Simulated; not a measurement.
# Hf4WF: what a guessed cell relaxes into, part 2 of 3

The task: take a trial cell of Hf4WF to zero force and stress.

DFT PBE, scalar-relativistic, plane waves, PAW. The steps go on from the part before.

## (3) A loose first relaxation

Edit input.yaml of step 2 so:

```diff
@@ -25 +25,6 @@
   eigenvalues: true
+relax:
+  adjacent_minimum: "off"
+  f_tol: 0.04
+  max_steps: 70
+  cell: { stress_tol: 0.4 }
```

The run is started by

```bash
dft run input.yaml --threads 1 --pin off --max-ram 2560MiB --backend cpu --events-out ev --progress --plain --runs-dir out
```

What it wrote:

```text
Warning: RAYON_NUM_THREADS=1 ignored (pool sized by the plan → 1); use --threads N
Engine: dft, aarch64-unknown-linux-gnu
Pseudopotentials: kind: paw
Pseudopotential: Hf, paw, valence charge 26, recommended cutoff 420 eV (normal), Hf.paw
Pseudopotential: W, paw, valence charge 14, recommended cutoff 420 eV (normal), W.paw
Pseudopotential: F, paw, valence charge 7, recommended cutoff 420 eV (normal), F.paw
Functional definition: PBE
  parameter kappa = 0.804
  parameter beta = 0.06672455060314922
  exchange = pbe_x(kappa = kappa, mu = beta*pi^2/3)
  correlation = pbe_c(beta = beta)
Crystal: 6 atoms, lattice volume = 99.639 Å³
Basis set: ecut = 420 eV, 1917 PW (Γ), exchange–correlation on 72×72×72 points (8 copies of the dense FFT grid, shifted against one another)
Bands: 75, of which v1, the nominal top of the filled ones, is band 63 counted from 1 (62 counted from 0)
Symmetry: 24 space group operations
Space group: F-43m (ITA 216), of the structure as read, at distance tolerance 4.6e-5 Å
k-points: 8 of 64 (time reversal used)
Non-local potential: Hf, projectors of the file, l = 0: 3, l = 1: 2, l = 2: 2, l = 3: 3
Non-local potential: W, projectors of the file, l = 0: 3, l = 1: 2, l = 2: 2, l = 3: 1
Non-local potential: F, projectors of the file, l = 0: 2, l = 1: 2, l = 2: 1
PAW form: soft (Blöchl's): semilocal exchange-correlation on the pseudo side does not see the compensation charge
PAW one-centre angular grid: Hf, 590 points (default); XC on 64 Gauss nodes
PAW one-centre angular grid: W, 590 points (default); XC on 64 Gauss nodes
PAW one-centre angular grid: F, 110 points (default); XC on 64 Gauss nodes
Initial density: superposition of atomic densities (neutral atoms: chi_scale 0, normalization atom), corrected by the library's trained network
Initial wavefunctions: pseudopotential atomic-orbital guess
Functional: x = pbe(κ = 0.804, μ = 0.2195149727645171), c = pbe(β = 0.06672455060314922)
SCF iter   1: F=—  HF=-74068.600855 eV  |F-HF|=—  |Δ(HF+E_count)|=         —  Δρ=2.91e-2  dr2=1.95e0  ethr=1.77e-3  ⟨swp⟩=5.8  Hψ=2329  notcnv=0  defer=4
preconditioner: auto → Kerker (q_TF=auto, 2.833 Å⁻¹)  [metal: Δε(μ)=0.110 eV  Ē_g=17.448 eV  σ=0.100 eV  W_gap=0.48  n_scr=50 (ndim 8)  ℏωp=39.9 eV  f_vac=0.000  D(μ)=5.01/eV (n_scr^D=58)]
SCF iter   2: F=—  HF=-74068.447681 eV  |F-HF|=—  |Δ(HF+E_count)|=   1.53e-1  Δρ=1.52e-2  dr2=6.08e-1  ethr=1.56e-3  ⟨swp⟩=1.9  Hψ=775  notcnv=0  defer=6
SCF iter   3: F=—  HF=-74068.389684 eV  |F-HF|=—  |Δ(HF+E_count)|=   5.80e-2  Δρ=1.94e-3  dr2=6.46e-3  ethr=4.87e-4  ⟨swp⟩=2.0  Hψ=674  notcnv=0  defer=11
SCF iter   4: F=—  HF=-74068.389351 eV  |F-HF|=—  |Δ(HF+E_count)|=   3.33e-4  Δρ=1.07e-3  dr2=1.63e-3  ethr=5.17e-6  ⟨swp⟩=2.4  Hψ=1066  notcnv=0  defer=31
SCF iter   5: F=—  HF=-74068.389166 eV  |F-HF|=—  |Δ(HF+E_count)|=   1.85e-4  Δρ=5.52e-4  dr2=7.22e-4  ethr=1.31e-6  ⟨swp⟩=2.9  Hψ=1178  notcnv=0  defer=31
SCF iter   6: F=—  HF=-74068.388746 eV  |F-HF|=—  |Δ(HF+E_count)|=   4.20e-4  Δρ=2.12e-4  dr2=7.50e-5  ethr=5.77e-7  ⟨swp⟩=2.1  Hψ=1028  notcnv=0  defer=31
SCF iter   7: F=—  HF=-74068.388755 eV  |F-HF|=—  |Δ(HF+E_count)|=   9.27e-6  Δρ=6.73e-5  dr2=8.88e-6  ethr=6.00e-8  ⟨swp⟩=2.6  Hψ=1035  notcnv=0  defer=34
SCF iter   8: F=—  HF=-74068.388754 eV  |F-HF|=—  |Δ(HF+E_count)|=   1.93e-6  Δρ=2.32e-5  dr2=9.67e-7  ethr=7.11e-9  ⟨swp⟩=2.1  Hψ=958  notcnv=0  defer=34
SCF iter   9: F=—  HF=-74068.388754 eV  |F-HF|=—  |Δ(HF+E_count)|=   2.63e-7  Δρ=6.80e-6  dr2=5.69e-8  ethr=8.00e-11  ⟨swp⟩=13.4  Hψ=4000  notcnv=0
SCF iter  10: F=-74068.388754 eV  HF=-74068.388754 eV  |F-HF|=7.28e-11  |Δ(HF+E_count)|=   2.77e-8  Δρ=1.69e-6  dr2=3.25e-9  ethr=4.56e-11  ⟨swp⟩=5.9  Hψ=2571  notcnv=0
SCF 1 converged in 10 iterations: F = -74068.388754 eV  dr2 = 3.25e-9
relax step   1: F+E_penalty+E_count = -74068.38875375 eV  Δ(F+E_penalty+E_count) = +0.000e0 eV  max|allowed force component| = 1.398e0 eV/Å  Δτ_max = 0.0000 Å  P = +32.508 GPa  Ω = 99.639 Å³  (10 SCF iters, dr2 threshold 1.00e-7 eV, accepted)
Crystal: 6 atoms, lattice volume = 114.954 Å³
Basis set: ecut = 420 eV, 2229 PW (Γ), exchange–correlation on 72×72×72 points (8 copies of the dense FFT grid, shifted against one another)
Initial density: handed on by an earlier stage of this run
Initial wavefunctions: those handed on with the density
SCF iter   1: F=—  HF=-74072.237392 eV  |F-HF|=—  |Δ(HF+E_count)|=         —  Δρ=6.63e-2  dr2=1.39e1  ethr=3.10e-3  ⟨swp⟩=8.0  Hψ=2540  notcnv=0
preconditioner: auto → Kerker (q_TF=auto, 2.767 Å⁻¹)  [metal: Δε(μ)=0.021 eV  Ē_g=15.787 eV  σ=0.100 eV  W_gap=0.12  n_scr=50 (ndim 8)  ℏωp=36.2 eV  f_vac=0.000  D(μ)=15.65/eV (n_scr^D=258)]
SCF iter   2: F=—  HF=-74071.081724 eV  |F-HF|=—  |Δ(HF+E_count)|=    1.16e0  Δρ=3.20e-2  dr2=4.27e0  ethr=3.10e-3  ⟨swp⟩=2.0  Hψ=936  notcnv=0  defer=16
preconditioner: auto → Resta (q_TF=auto, 2.767 Å⁻¹)  ε∞=6.3  [insulator: Δε(μ)=0.115 eV  Ē_g=15.749 eV  σ=0.100 eV  W_gap=0.50  n_scr=50 (ndim 8)  ℏωp=36.2 eV  f_vac=0.000  D(μ)=12.71/eV (n_scr^D=168)  ε∞_Penn≈6.3]
SCF iter   3: F=—  HF=-74070.478727 eV  |F-HF|=—  |Δ(HF+E_count)|=   6.03e-1  Δρ=7.06e-3  dr2=1.41e-1  ethr=3.10e-3  ⟨swp⟩=2.0  Hψ=767  notcnv=0  defer=19
SCF iter   4: F=—  HF=-74070.450071 eV  |F-HF|=—  |Δ(HF+E_count)|=   2.87e-2  Δρ=2.73e-3  dr2=1.50e-2  ethr=1.13e-4  ⟨swp⟩=2.0  Hψ=1089  notcnv=0  defer=19
SCF iter   5: F=—  HF=-74070.450728 eV  |F-HF|=—  |Δ(HF+E_count)|=   6.57e-4  Δρ=1.29e-3  dr2=2.71e-3  ethr=1.20e-5  ⟨swp⟩=2.8  Hψ=1225  notcnv=0  defer=19
SCF iter   6: F=—  HF=-74070.447751 eV  |F-HF|=—  |Δ(HF+E_count)|=   2.98e-3  Δρ=6.10e-4  dr2=3.13e-4  ethr=2.17e-6  ⟨swp⟩=3.4  Hψ=1254  notcnv=0  defer=19
SCF iter   7: F=—  HF=-74070.447658 eV  |F-HF|=—  |Δ(HF+E_count)|=   9.23e-5  Δρ=1.84e-4  dr2=3.26e-5  ethr=2.50e-7  ⟨swp⟩=2.0  Hψ=1070  notcnv=0  defer=19
SCF iter   8: F=—  HF=-74070.447667 eV  |F-HF|=—  |Δ(HF+E_count)|=   8.91e-6  Δρ=4.13e-5  dr2=1.13e-6  ethr=2.61e-8  ⟨swp⟩=2.0  Hψ=1065  notcnv=0  defer=19
SCF iter   9: F=-74070.447668 eV  HF=-74070.447668 eV  |F-HF|=8.05e-8  |Δ(HF+E_count)|=   6.82e-7  Δρ=1.03e-5  dr2=1.39e-7  ethr=4.80e-10  ⟨swp⟩=11.1  Hψ=3106  notcnv=0
SCF 2 converged in 9 iterations: F = -74070.447668 eV  dr2 = 1.39e-7
relax step   2: F+E_penalty+E_count = -74070.44766777 eV  Δ(F+E_penalty+E_count) = -2.059e0 eV  max|allowed force component| = 3.766e-1 eV/Å  Δτ_max = 0.0548 Å  P = +9.818 GPa  Ω = 114.954 Å³  energy of the carried Pulay correction = -1.943e-2 eV  (9 SCF iters, dr2 threshold 6.00e-7 eV, accepted)
Crystal: 6 atoms, lattice volume = 121.495 Å³
Basis set: ecut = 420 eV, 2421 PW (Γ), exchange–correlation on 72×72×72 points (8 copies of the dense FFT grid, shifted against one another)
iter 1 solved again at ethr=1.64e-3 eV; its pass at ethr=3.10e-3 eV (dr2=2.05e0 eV) is discarded
SCF iter   1: F=—  HF=-74070.938242 eV  |F-HF|=—  |Δ(HF+E_count)|=         —  Δρ=2.58e-2  dr2=2.05e0  ethr=1.64e-3  ⟨swp⟩=1.0  Hψ=3067  notcnv=0
preconditioner: auto → Kerker (q_TF=auto, 2.741 Å⁻¹)  [metal: Δε(μ)=0.006 eV  Ē_g=15.708 eV  σ=0.100 eV  W_gap=0.04  n_scr=50 (ndim 8)  ℏωp=35.2 eV  f_vac=0.000  D(μ)=11.94/eV (n_scr^D=168)]
SCF iter   2: F=—  HF=-74070.784217 eV  |F-HF|=—  |Δ(HF+E_count)|=   1.54e-1  Δρ=1.26e-2  dr2=6.57e-1  ethr=1.64e-3  ⟨swp⟩=1.6  Hψ=614  notcnv=0
SCF iter   3: F=—  HF=-74070.702664 eV  |F-HF|=—  |Δ(HF+E_count)|=   8.16e-2  Δρ=2.87e-3  dr2=3.38e-2  ethr=5.26e-4  ⟨swp⟩=1.6  Hψ=712  notcnv=0  defer=1
SCF iter   4: F=—  HF=-74070.694357 eV  |F-HF|=—  |Δ(HF+E_count)|=   8.31e-3  Δρ=1.18e-3  dr2=5.26e-3  ethr=2.71e-5  ⟨swp⟩=2.0  Hψ=728  notcnv=0  defer=1
SCF iter   5: F=—  HF=-74070.696311 eV  |F-HF|=—  |Δ(HF+E_count)|=   1.95e-3  Δρ=1.27e-3  dr2=1.87e-3  ethr=4.21e-6  ⟨swp⟩=2.0  Hψ=1068  notcnv=0  defer=1
SCF iter   6: F=—  HF=-74070.693057 eV  |F-HF|=—  |Δ(HF+E_count)|=   3.25e-3  Δρ=3.31e-4  dr2=1.06e-4  ethr=1.49e-6  ⟨swp⟩=2.0  Hψ=1066  notcnv=0  defer=1
SCF iter   7: F=—  HF=-74070.693067 eV  |F-HF|=—  |Δ(HF+E_count)|=   9.41e-6  Δρ=1.15e-4  dr2=1.37e-5  ethr=8.49e-8  ⟨swp⟩=2.0  Hψ=1077  notcnv=0  defer=2
SCF iter   8: F=—  HF=-74070.693072 eV  |F-HF|=—  |Δ(HF+E_count)|=   4.73e-6  Δρ=2.98e-5  dr2=8.28e-7  ethr=1.09e-8  ⟨swp⟩=2.0  Hψ=1022  notcnv=0  defer=2
SCF iter   9: F=-74070.693072 eV  HF=-74070.693072 eV  |F-HF|=1.33e-8  |Δ(HF+E_count)|=   1.29e-8  Δρ=6.01e-6  dr2=2.91e-8  ethr=4.80e-10  ⟨swp⟩=10.0  Hψ=2630  notcnv=0
SCF 3 converged in 9 iterations: F = -74070.693072 eV  dr2 = 2.91e-8
relax step   3: F+E_penalty+E_count = -74070.69307156 eV  Δ(F+E_penalty+E_count) = -2.454e-1 eV  max|allowed force component| = 3.487e-1 eV/Å  Δτ_max = 0.0034 Å  P = +3.269 GPa  Ω = 121.495 Å³  energy of the carried Pulay correction = -2.692e-2 eV  (9 SCF iters, dr2 threshold 6.00e-7 eV, accepted)
[... 14 lines left out ...]
relax step   4: F+E_penalty+E_count = -74070.63457840 eV  Δ(F+E_penalty+E_count) = +5.849e-2 eV  max|allowed force component| = 8.379e-1 eV/Å  Δτ_max = 0.0431 Å  P = -0.252 GPa  Ω = 125.200 Å³  energy of the carried Pulay correction = -3.097e-2 eV  (9 SCF iters, dr2 threshold 6.00e-7 eV, rejected (line search))
[... 14 lines left out ...]
relax step   5: F+E_penalty+E_count = -74070.73193650 eV  Δ(F+E_penalty+E_count) = -3.886e-2 eV  max|allowed force component| = 2.288e-2 eV/Å  Δτ_max = 0.0104 Å  P = +1.503 GPa  Ω = 123.297 Å³  energy of the carried Pulay correction = -2.890e-2 eV  (10 SCF iters, accepted)
[... 12 lines left out ...]
relax step   6: F+E_penalty+E_count = -74070.73842130 eV  Δ(F+E_penalty+E_count) = -6.485e-3 eV  max|allowed force component| = 1.649e-2 eV/Å  Δτ_max = 0.0006 Å  P = +0.010 GPa  Ω = 125.127 Å³  energy of the carried Pulay correction = -3.089e-2 eV  (8 SCF iters, dr2 threshold 6.00e-7 eV, accepted)
[... 13 lines left out ...]
relax step   7: F+E_penalty+E_count = -74070.82784663 eV  Δ(F+E_penalty+E_count) = -8.943e-2 eV  max|allowed force component| = 1.309e-2 eV/Å  Δτ_max = 0.0000 Å  P = +0.958 GPa  Ω = 125.127 Å³  stress off target by 9.58e-1 GPa  SCF on the basis re-selected at this cell (its energy is not comparable with the rows above)  (8 SCF iters)
[... 12 lines left out ...]
relax step   8: F+E_penalty+E_count = -74070.83063843 eV  Δ(F+E_penalty+E_count) = -2.792e-3 eV  max|allowed force component| = 1.122e-3 eV/Å  Δτ_max = 0.0001 Å  P = +0.113 GPa  Ω = 126.317 Å³  energy of the carried Pulay correction = -1.155e-3 eV  (7 SCF iters, dr2 threshold 6.00e-7 eV, accepted)
iter 1 solved again at ethr=1.25e-8 eV; its pass at ethr=3.10e-3 eV (dr2=1.57e-5 eV) is discarded
SCF iter   1: F=—  HF=-74070.831744 eV  |F-HF|=—  |Δ(HF+E_count)|=         —  Δρ=6.63e-5  dr2=1.16e-6  ethr=1.25e-8  ⟨swp⟩=3.5  Hψ=3956  notcnv=0
preconditioner: auto → Kerker (q_TF=auto, 2.724 Å⁻¹)  [metal: Δε(μ)=0.112 eV  Ē_g=15.645 eV  σ=0.100 eV  W_gap=0.46  n_scr=50 (ndim 8)  ℏωp=34.5 eV  f_vac=0.000  D(μ)=8.50/eV (n_scr^D=88)]
SCF iter   2: F=—  HF=-74070.831780 eV  |F-HF|=—  |Δ(HF+E_count)|=   3.66e-5  Δρ=3.26e-5  dr2=3.90e-7  ethr=9.26e-10  ⟨swp⟩=2.0  Hψ=929  notcnv=0
SCF iter   3: F=—  HF=-74070.831783 eV  |F-HF|=—  |Δ(HF+E_count)|=   2.75e-6  Δρ=7.24e-6  dr2=1.03e-7  ethr=3.12e-10  ⟨swp⟩=2.0  Hψ=922  notcnv=0
SCF iter   4: F=—  HF=-74070.831783 eV  |F-HF|=—  |Δ(HF+E_count)|=   1.69e-8  Δρ=3.59e-6  dr2=4.06e-8  ethr=8.21e-11  ⟨swp⟩=2.0  Hψ=930  notcnv=0
SCF iter   5: F=—  HF=-74070.831783 eV  |F-HF|=—  |Δ(HF+E_count)|=   1.48e-8  Δρ=2.48e-6  dr2=1.52e-8  ethr=3.25e-11  ⟨swp⟩=2.0  Hψ=862  notcnv=0
SCF iter   6: F=-74070.831783 eV  HF=-74070.831783 eV  |F-HF|=5.38e-10  |Δ(HF+E_count)|=   7.90e-9  Δρ=3.90e-7  dr2=5.02e-10  ethr=3.07e-12  ⟨swp⟩=3.5  Hψ=2414  notcnv=0
SCF 9 converged in 6 iterations: F = -74070.831783 eV  dr2 = 5.02e-10
relax step   9: F+E_penalty+E_count = -74070.83178316 eV  Δ(F+E_penalty+E_count) = -1.145e-3 eV  max|allowed force component| = 7.352e-4 eV/Å  Δτ_max = 0.0000 Å  P = +0.114 GPa  Ω = 126.317 Å³  stress off target by 1.14e-1 GPa  SCF on the basis re-selected at this cell (its energy is not comparable with the rows above)  (6 SCF iters)
basis re-selected at this cell: Δ(F+E_penalty+E_count) = -1.145e-3 eV, ΔP = +0.000 GPa vs the last step (what re-selecting the basis moved, of the pressure what is left beyond the Pulay correction that the steps carried, after the strain that the cell walked since its last selection, with what the two solves' SCF thresholds leave and, on support functions, any second-order correction that the steps lacked; it is no measure of the basis error at this ecutwfc). This SCF's stress stands 1.14e-1 GPa from its target on what of the cell is left free (relax.cell.stress_tol is 4.00e-1 GPa) and its largest allowed force component is 7.35e-4 eV/Å (relax.f_tol is 4.00e-2 eV/Å): within both
SCF converged after 6 iterations
Free energy (F): -74070.831783 eV
Harris-Foulkes:  -74070.831783 eV  (|F-HF|=5.38e-10)
Internal energy: -74070.789287 eV  (E = F + TS)
E sigma→0 (E₀):  -74070.810535 eV
Entropy (-TS):   -0.042497 eV (-7.083 meV/atom)
Fermi energy:    16.537352 eV
--- Per-component energies (eV) ---
  E_band       = -278.625729
  E_kinetic    = 2362.418207
  E_local      = -25405.136891  (includes V_loc(G=0)·N_el)
  E_nonlocal   = -4899.980830
  E_hartree    = 11791.121840
  E_xc         = -1546.924382
  E_vxc        = -1405.468617  (∫ρ·V_xc dr)
  E_paw        = -36477.405326  (= ΣΔE_a)
  E_vpaw       = 5487.294887  (= ΣTr[D̂ρ^β])
  E_aug_tail   = 0.001939  (compensation charges beyond the density's cutoff)
  E_ewald      = -19894.883845
  E_smearing   = -0.042497  (= −TS)
  E_closure    = 0.000000  (closes the sum)
  Σ components = -74070.831783   (vs F -74070.831783, Δ=0.00e0)
--- Forces (eV/Å), atoms counted from 1 ---
  atom   1  Hf    -0.00073520    -0.00073520    -0.00073520
  atom   2  Hf    -0.00073520     0.00073520     0.00073520
  atom   3  Hf     0.00073520    -0.00073520     0.00073520
  atom   4  Hf     0.00073520     0.00073520    -0.00073520
  atom   5  W      0.00000000    -0.00000000    -0.00000000
  atom   6  F     -0.00000000     0.00000000     0.00000000
  max |Σ_I F_I| component: 3.91e-17 eV/Å
--- Stress (GPa, compression-positive) ---
        0.113515      -0.000000       0.000000
       -0.000000       0.113515      -0.000000
        0.000000      -0.000000       0.113515
  P = ⅓ Tr σ = 0.1135 GPa (1.135 kbar)
--- Band table (eV; the first three rows and the last of 8) ---
  k-point 0: bands = ["-57.4540", "-45.0980", "-44.9111", "-44.9111", "-44.9111", "-21.5930", "-21.5930", "-21.5930", "-15.0538", "-14.2175", "-14.2175", "-14.2175", "-13.9616", "-13.9616", "-13.2803", "-13.2803", "-13.2803", "-13.0158", "-13.0158", "-13.0158", "-5.7926", "4.9588", "4.9812", "4.9812", "4.9812", "4.9882", "4.9882", "5.0111", "5.0130", "5.0130", "5.0130", "5.0236", "5.0236", "5.0236", "5.0598", "5.0598", "5.0598", "5.0662", "5.0883", "5.0883", "5.1017", "5.1017", "5.1017", "5.1071", "5.1071", "5.1071", "5.1474", "5.1474", "5.1474", "10.0670", "12.1949", "12.1949", "12.1949", "12.5851", "13.8653", "13.8653", "13.8653", "15.6019", "15.6019", "15.6894", "15.6894", "15.6894", "16.7724", "16.7724", "16.8764", "16.8764", "16.8764", "20.0457", "20.8018", "20.8018", "20.8018", "21.1973", "21.1973", "21.1973", "21.6381"]
  k-point 1: bands = ["-57.4540", "-45.0805", "-44.9292", "-44.9111", "-44.9111", "-21.5931", "-21.5931", "-21.5927", "-14.9048", "-14.1637", "-14.1534", "-14.1534", "-13.9129", "-13.9129", "-13.3812", "-13.3812", "-13.2802", "-13.2690", "-13.0420", "-13.0420", "-5.7906", "4.9693", "4.9842", "4.9926", "4.9926", "4.9946", "4.9946", "5.0097", "5.0161", "5.0208", "5.0208", "5.0240", "5.0240", "5.0294", "5.0516", "5.0587", "5.0587", "5.0624", "5.0787", "5.0787", "5.0871", "5.0954", "5.0954", "5.0998", "5.1068", "5.1068", "5.1258", "5.1258", "5.1473", "10.5436", "12.2386", "12.2386", "12.2586", "13.0664", "14.1665", "14.1665", "14.2037", "15.0957", "15.4337", "15.4337", "16.1323", "16.1323", "16.6458", "16.7382", "16.7382", "17.2678", "17.2678", "18.9396", "19.6658", "19.8091", "19.8091", "20.5374", "20.5374", "21.0404", "21.4349"]
  k-point 2: bands = ["-57.4540", "-45.0571", "-44.9532", "-44.9111", "-44.9111", "-21.5932", "-21.5932", "-21.5923", "-14.7388", "-14.1039", "-14.1039", "-13.9592", "-13.7568", "-13.7568", "-13.6893", "-13.5847", "-13.5847", "-13.2801", "-13.0583", "-13.0583", "-5.7886", "4.9766", "4.9959", "4.9971", "4.9971", "5.0071", "5.0104", "5.0104", "5.0251", "5.0285", "5.0285", "5.0379", "5.0399", "5.0418", "5.0418", "5.0513", "5.0513", "5.0557", "5.0573", "5.0573", "5.0612", "5.0908", "5.0908", "5.0980", "5.1000", "5.1000", "5.1072", "5.1072", "5.1473", "11.1044", "12.2802", "12.2802", "12.5038", "13.2898", "14.4686", "14.4686", "14.5357", "15.1223", "15.3971", "15.3971", "16.3912", "16.3912", "16.4577", "16.9837", "17.1131", "17.1131", "17.8912", "17.8912", "18.8068", "18.8068", "19.1693", "19.5229", "19.5229", "20.8966", "21.3257"]
  k-point 7: bands = ["-57.4540", "-45.0315", "-44.9791", "-44.9112", "-44.9112", "-21.5931", "-21.5930", "-21.5924", "-14.4582", "-14.2443", "-14.0193", "-13.9573", "-13.8262", "-13.7675", "-13.6337", "-13.6264", "-13.4209", "-13.4158", "-13.1805", "-13.1768", "-5.7875", "4.9989", "5.0016", "5.0039", "5.0090", "5.0099", "5.0109", "5.0174", "5.0270", "5.0274", "5.0290", "5.0317", "5.0375", "5.0382", "5.0419", "5.0473", "5.0503", "5.0509", "5.0557", "5.0646", "5.0663", "5.0692", "5.0853", "5.0903", "5.0906", "5.1053", "5.1058", "5.1100", "5.1112", "11.8759", "11.9621", "12.1068", "13.4446", "13.5760", "13.6905", "14.8360", "15.1943", "15.2531", "15.4484", "15.6135", "15.6501", "16.3203", "16.3419", "16.9446", "17.0664", "17.3474", "17.5963", "18.0759", "18.1453", "18.3433", "18.8719", "19.5380", "19.6465", "19.7716", "20.7311"]
--- Relaxed structure (7 steps of the walk, 6 accepted, 2 SCFs on fresh bases) ---
  F+E_penalty+E_count = -74070.83178316 eV   max|allowed force component| = 7.352e-4 eV/Å   (the final SCF, on the basis selected at the relaxed cell)
  cell:  # Å, volume = 126.3169 Å³
    - [6.8952343561444805e-34, 3.9823901467169702, 3.9823901467169702]
    - [3.9823901467169702, -2.7220289565915003e-33, 3.9823901467169702]
    - [3.9823901467169702, 3.9823901467169702, -5.0722896515004975e-33]
  atoms:
    - { symbol: Hf, position: [0.1280494330919663, 0.1280494330919663, 0.1280494330919663] }
    - { symbol: Hf, position: [0.6158517007241011, 0.1280494330919663, 0.1280494330919663] }
    - { symbol: Hf, position: [0.1280494330919663, 0.6158517007241011, 0.1280494330919663] }
    - { symbol: Hf, position: [0.1280494330919663, 0.1280494330919663, 0.6158517007241011] }
    - { symbol: W, position: [0.49999999999999994, 0.49999999999999994, 0.49999999999999994] }
    - { symbol: F, position: [0.7499999999999999, 0.7499999999999999, 0.7499999999999999] }
```

Wall time 2.1 min (1 thread of Arm Neoverse N1, shared host); peak memory 0.41 GiB.

Step by step:

```csv
step,E - E(step 1) (eV/cell),largest force component (eV/Å),pressure (GPa),volume (Å³)
1,0.0000,1.3979,32.51,99.64
2,-2.0589,0.3766,9.82,114.95
3,-2.3043,0.3487,3.27,121.50
4,-2.2458,0.8379,-0.25,125.20
5,-2.3432,0.0229,1.50,123.30
6,-2.3497,0.0165,0.01,125.13
7,-2.4391,0.0131,0.96,125.13
8,-2.4419,0.0011,0.11,126.32
9,-2.4430,0.0007,0.11,126.32
```

Step 1 is the start. Steps 7, 9 each repeat the geometry before them on a plane-wave basis chosen anew, so the energy can jump there without any move. Step 4 was tried and not accepted.

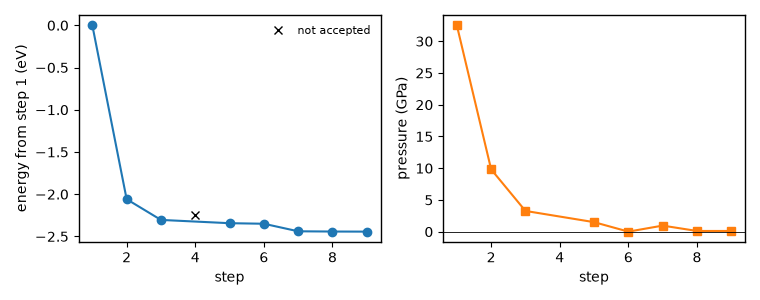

Energy and pressure along the relaxation.

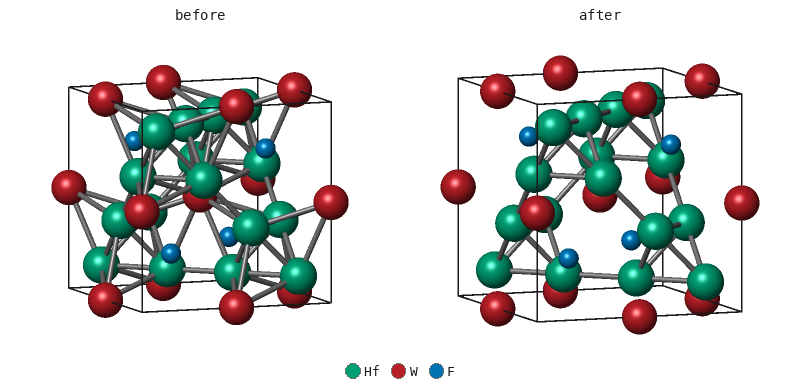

The structure before (left) and after (right) the relaxation, drawn at the same scale.

Lengths and angles in the start's conventional setting:

|  | before | after | change |
| --- | --- | --- | --- |
| a (Å) | 7.359 | 7.965 | +8.2 % |
| b (Å) | 7.359 | 7.965 | +8.2 % |
| c (Å) | 7.359 | 7.965 | +8.2 % |
| volume (Å³/atom) | 16.61 | 21.05 | +26.8 % |
| shortest distance (Å) | 2.586 | 2.747 | +6.2 % |
| space group (0.01 Å) | F-43m | F-43m | same |

The run keeps the 24 symmetry operations of the start, so it could not have lowered the symmetry.

[end of part 2 of 3]
